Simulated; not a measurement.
## Single-point calculation of TaSi₂

- system: TaSi₂ (P6₂22, 9 atoms in the cell)
- method: DFT PBEsol, scalar-relativistic, plane waves, PAW, no spin polarisation

The structure derives from an entry of the Crystallography Open Database. It belongs to a series of runs on one base structure; here: bulk in the cell of the (1 0 0) plane. Figures and captions count atoms from 1; the log counts them from 0 in places.

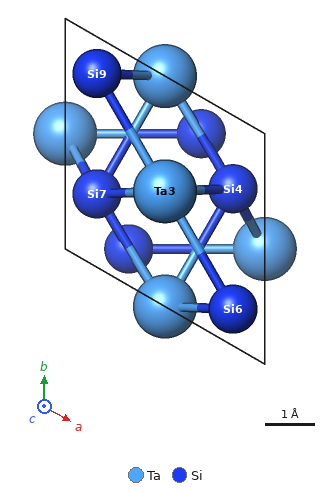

Fig. 1: The structure (ball-and-stick view of the cell of the calculation, set on other vectors, along the c axis; atoms are numbered from 1 in the order of the input). An atom can appear more than once, as a periodic image.

The input
```yaml
crystal:
  lattice:
    - [4.7608595337, 0.0, 0.0]
    - [0.0, 6.5557841442, 0.0]
    - [2.3804297668, 0.0, 4.1230253]
  atoms:
    - { symbol: Ta, position: [0.0, 0.5, 0.5] }
    - { symbol: Ta, position: [0.5, 0.1666666667, 0.5] }
    - { symbol: Ta, position: [0.5, 0.8333333333, 0.0] }
    - { symbol: Si, position: [0.6814649154, 0.5, 0.1592675423] }
    - { symbol: Si, position: [0.8407324577, 0.1666666667, 0.8407324577] }
    - { symbol: Si, position: [0.1592675423, 0.8333333333, 0.6814649154] }
    - { symbol: Si, position: [0.3185350846, 0.5, 0.8407324577] }
    - { symbol: Si, position: [0.1592675423, 0.1666666667, 0.1592675423] }
    - { symbol: Si, position: [0.8407324577, 0.8333333333, 0.3185350846] }
basis:
  ecutwfc: 420
kpoints:
  mp_grid: { grid: [7, 6, 9] }
hamiltonian:
  xc: pbesol
scf:
  occupations: { method: gaussian, width: 0.1 }
output:
  forces: true
  stress: true
  eigenvalues: true
```

Machine: 4 threads of Intel Xeon @ 2.50GHz (Skylake/Cascade Lake), 189 GiB of memory available, shared host.

Run as:
```bash
dft run input.yaml --threads 4 --pin off --max-ram 10240MiB --backend cpu --events-out ev --progress --plain --runs-dir out
```

Log
```
Warning: crystal.symmetry: narrowed to the stabiliser of the k-point mesh — unitary ops 12 → 2; excluded 10 operations that carry a point of the 7×6×9 mesh (shift [0, 0, 0]) off the mesh (the run samples exactly the mesh kpoints.mp_grid names, as under crystal.symmetry.detect: false, and its converged state has the mesh's symmetry, not the crystal's; ε∞, the Born charges and the force constants of a linear response (`dielectric:` by the response, `phonons.method: dfpt`) are averaged over those of the crystal's operations that the state keeps within a tolerance, where `mesh_tensors`, `unaveraged_element` or `gamma_mean_max_change_ev_ang2` stands beside them; a row that `dielectric.field_direction` solves alone is averaged likewise, with nothing beside; a Γ-centred mesh of equal divisions is mapped onto itself by every operation and keeps the whole group, as does a half-shifted one under kpoints.further_shifts: images)
Engine: dft, x86_64-unknown-linux-gnu
Pseudopotentials: kind: paw
Pseudopotential: Ta, paw, valence charge 13, recommended cutoff 420 eV (normal), Ta.paw
Pseudopotential: Si, paw, valence charge 4, recommended cutoff 420 eV (normal), Si.paw
Functional definition: PBEsol
  exchange = pbesol_x
  correlation = pbesol_c
Crystal: 9 atoms, lattice volume = 128.684 Å³
Basis set: ecut = 420 eV, 2523 PW (Γ), exchange–correlation on 64×90×64 points (8 copies of the dense FFT grid, shifted against one another)
Bands: 41, of which v1, the nominal top of the filled ones, is band 32 counted from 1 (31 counted from 0)
Symmetry: 2 space group operations
k-points: 128 of 378 (time reversal used)
Non-local potential: Ta, projectors of the file, l = 0: 3, l = 1: 2, l = 2: 2, l = 3: 1
Non-local potential: Si, projectors of the file, l = 0: 2, l = 1: 2, l = 2: 2
PAW form: soft (Blöchl's): semilocal exchange-correlation on the pseudo side does not see the compensation charge
PAW frozen core: Ta, regenerated for the run's functional, and the local potential with it (the file was generated under x = pbe(κ = 0.804, μ = 0.2195149727645171), c = pbe(β = 0.06672455060314922))
PAW frozen core: Si, regenerated for the run's functional, and the local potential with it (the file was generated under x = pbe(κ = 0.804, μ = 0.2195149727645171), c = pbe(β = 0.06672455060314922))
PAW one-centre angular grid: Ta, 590 points (default); XC on 64 Gauss nodes
PAW one-centre angular grid: Si, 110 points (default); XC on 64 Gauss nodes
Initial density: superposition of atomic densities (neutral atoms: chi_scale 0, normalization atom), corrected by the library's trained network
Initial wavefunctions: pseudopotential atomic-orbital guess
Functional: x = pbesol(κ = 0.804, μ = 0.12345679012345678), c = pbesol(β = 0.046)
SCF iter   1: F=—  HF=-33153.711626 eV  |F-HF|=—  |Δ(HF+E_count)|=         —  Δρ=5.38e-3  dr2=4.73e-2  ethr=1.77e-3  ⟨swp⟩=7.0  Hψ=24573  notcnv=0
preconditioner: auto → Kerker (q_TF=auto, 2.422 Å⁻¹)  [metal: Δε(μ)=0.007 eV  Ē_g=7.397 eV  σ=0.100 eV  W_gap=0.04  n_scr=22 (ndim 8)  ℏωp=20.4 eV  f_vac=0.000  D(μ)=3.79/eV (n_scr^D=22)]
SCF iter   2: F=—  HF=-33153.704418 eV  |F-HF|=—  |Δ(HF+E_count)|=   7.21e-3  Δρ=2.68e-3  dr2=7.31e-3  ethr=7.51e-5  ⟨swp⟩=2.0  Hψ=6822  notcnv=0
SCF iter   3: F=—  HF=-33153.703639 eV  |F-HF|=—  |Δ(HF+E_count)|=   7.79e-4  Δρ=6.90e-4  dr2=4.37e-4  ethr=1.16e-5  ⟨swp⟩=2.1  Hψ=6230  notcnv=0
SCF iter   4: F=—  HF=-33153.703602 eV  |F-HF|=—  |Δ(HF+E_count)|=   3.72e-5  Δρ=8.77e-5  dr2=9.99e-6  ethr=6.93e-7  ⟨swp⟩=2.1  Hψ=6946  notcnv=0
SCF iter   5: F=—  HF=-33153.703531 eV  |F-HF|=—  |Δ(HF+E_count)|=   7.11e-5  Δρ=1.15e-5  dr2=2.38e-7  ethr=1.59e-8  ⟨swp⟩=2.0  Hψ=7412  notcnv=0
SCF iter   6: F=-33153.703531 eV  HF=-33153.703531 eV  |F-HF|=2.27e-8  |Δ(HF+E_count)|=   3.68e-8  Δρ=3.10e-6  dr2=2.70e-8  ethr=1.59e-10  ⟨swp⟩=9.8  Hψ=22549  notcnv=0
SCF 1 converged in 6 iterations: F = -33153.703531 eV  dr2 = 2.70e-8
  greatest PAW one-centre occupation: 1.000 electrons in one spin orbital (limit 2), on the Ta atom at site 2 (counted from 0), in its partial waves of l = 0
SCF converged after 6 iterations
Free energy (F): -33153.703531 eV
Harris-Foulkes:  -33153.703531 eV  (|F-HF|=2.27e-8)
Internal energy: -33153.684231 eV  (E = F + TS)
E sigma→0 (E₀):  -33153.693881 eV
Entropy (-TS):   -0.019300 eV (-2.144 meV/atom)
Fermi energy:    15.299205 eV
--- Per-component energies (eV) ---
  E_band       = -248.951526
  E_kinetic    = 1365.307147
  E_local      = -2327.018544  (includes V_loc(G=0)·N_el)
  E_nonlocal   = 205.473085
  E_hartree    = 890.520140
  E_xc         = -992.776775
  E_vxc        = -910.425017  (∫ρ·V_xc dr)
  E_paw        = -27812.671230  (= ΣΔE_a)
  E_vpaw       = -363.325175  (= ΣTr[D̂ρ^β])
  E_aug_tail   = 0.000463  (compensation charges beyond the density's cutoff)
  E_ewald      = -4483.348820
  E_core_change = 0.830303  (= ΣΔE_core)
  E_smearing   = -0.019300  (= −TS)
  E_closure    = 0.000000  (closes the sum)
  Σ components = -33153.703531   (vs F -33153.703531, Δ=0.00e0)
--- Forces (eV/Å), atoms counted from 1 ---
  atom   1  Ta     0.00000000    -0.00439920    -0.00000000
  atom   2  Ta     0.00000000     0.00260108    -0.00000000
  atom   3  Ta     0.00000000     0.00070928    -0.00000000
  atom   4  Si    -0.00119832     0.00028080    -0.00079635
  atom   5  Si    -0.00312797    -0.00141735    -0.00115430
  atom   6  Si     0.00127185     0.00168100     0.00238849
  atom   7  Si     0.00119832     0.00028080     0.00079635
  atom   8  Si     0.00312797    -0.00141735     0.00115430
  atom   9  Si    -0.00127185     0.00168100    -0.00238849
  max |Σ_I F_I| component: 4.88e-8 eV/Å
--- Stress (GPa, compression-positive) ---
       -0.081840      -0.000000      -0.003083
       -0.000000       0.085809      -0.000000
       -0.003083      -0.000000      -0.002601
  P = ⅓ Tr σ = 0.0005 GPa (0.005 kbar)
--- Band table (eV; the first three rows and the last of 128) ---
  k-point 0: bands = ["-52.2645", "-52.2490", "-52.2472", "-18.9734", "-18.9733", "-18.9689", "-18.9013", "-18.8999", "-18.8020", "-18.7976", "-18.7907", "-18.7885", "1.8382", "5.1743", "5.1756", "8.6750", "9.3746", "9.3766", "9.3913", "9.3930", "10.4892", "11.3859", "11.3862", "11.7709", "12.7445", "12.7449", "12.7578", "12.7597", "12.8820", "13.0675", "13.0683", "13.8063", "15.9888", "18.2980", "18.2990", "18.7973", "18.8864", "18.8931", "19.2276", "19.2296", "19.3788"]
  k-point 1: bands = ["-52.2641", "-52.2490", "-52.2476", "-18.9911", "-18.9761", "-18.9526", "-18.9011", "-18.8997", "-18.8055", "-18.7979", "-18.7912", "-18.7835", "1.9604", "5.2513", "5.2714", "7.9131", "8.5995", "9.1300", "9.9517", "10.1425", "10.4817", "11.4107", "11.9240", "11.9449", "12.1425", "12.4712", "12.6770", "12.8213", "13.0896", "13.1414", "13.3069", "13.7350", "16.0456", "17.9495", "18.2030", "18.3534", "18.7389", "18.8077", "18.9353", "19.0624", "19.2036"]
  k-point 2: bands = ["-52.2629", "-52.2490", "-52.2487", "-19.0084", "-18.9825", "-18.9399", "-18.9042", "-18.8951", "-18.8085", "-18.7988", "-18.7976", "-18.7713", "2.3181", "5.4426", "5.5492", "6.8595", "7.9283", "9.0687", "9.4609", "10.6593", "11.1930", "11.2778", "11.4863", "11.6792", "12.3593", "12.5529", "13.0194", "13.1923", "13.3309", "13.3573", "13.6778", "13.7108", "15.8102", "17.2609", "17.5927", "18.2124", "18.2872", "18.5351", "18.6145", "19.1388", "19.2620"]
  k-point 127: bands = ["-52.2586", "-52.2542", "-52.2478", "-19.0186", "-18.9914", "-18.9723", "-18.9081", "-18.8515", "-18.8305", "-18.7920", "-18.7897", "-18.7679", "4.5042", "4.5662", "5.2178", "5.7952", "7.2576", "8.2976", "9.7062", "10.0128", "10.2820", "11.4603", "11.8316", "12.3017", "12.5510", "12.8746", "12.9013", "13.0533", "13.5916", "14.2209", "14.7071", "15.0349", "16.7481", "17.2839", "17.4866", "17.7975", "18.0818", "18.2801", "18.3838", "18.5243", "19.1056"]
```

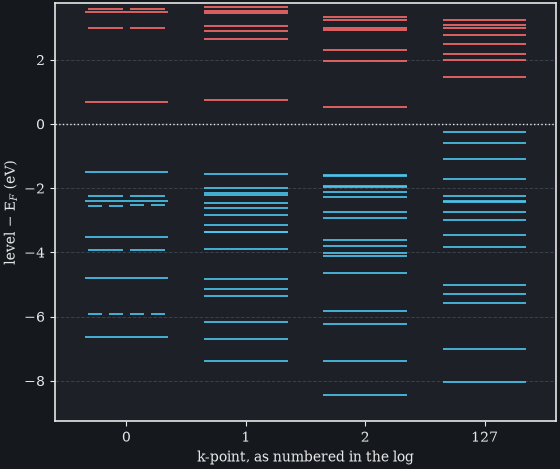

Fig. 2: Kohn–Sham levels near the Fermi level (dotted) at the few k-points that the log prints; levels within 0.02 eV of each other stand side by side. The system is metallic on the full mesh.

Results in brief

| quantity | value |
| --- | --- |
| outcome | converged |
| space group (tolerance 0.01 Å) | P6₂22 (180) |
| electrons treated | 63 |
| free energy | −33153.7035 eV |
| Fermi energy | 15.299 eV |
| gap on the k-point mesh | none (metallic) |
| pressure | 0.00 GPa |
| largest force (length of the vector) | 0.004 eV/Å |
| wall time | 27 s (CPU time 1.7 min) |
| peak memory | 0.78 GiB |

The program warns: the k-point mesh lowers the symmetry that the run can use. Spin–orbit coupling is left out, which matters for Ta.
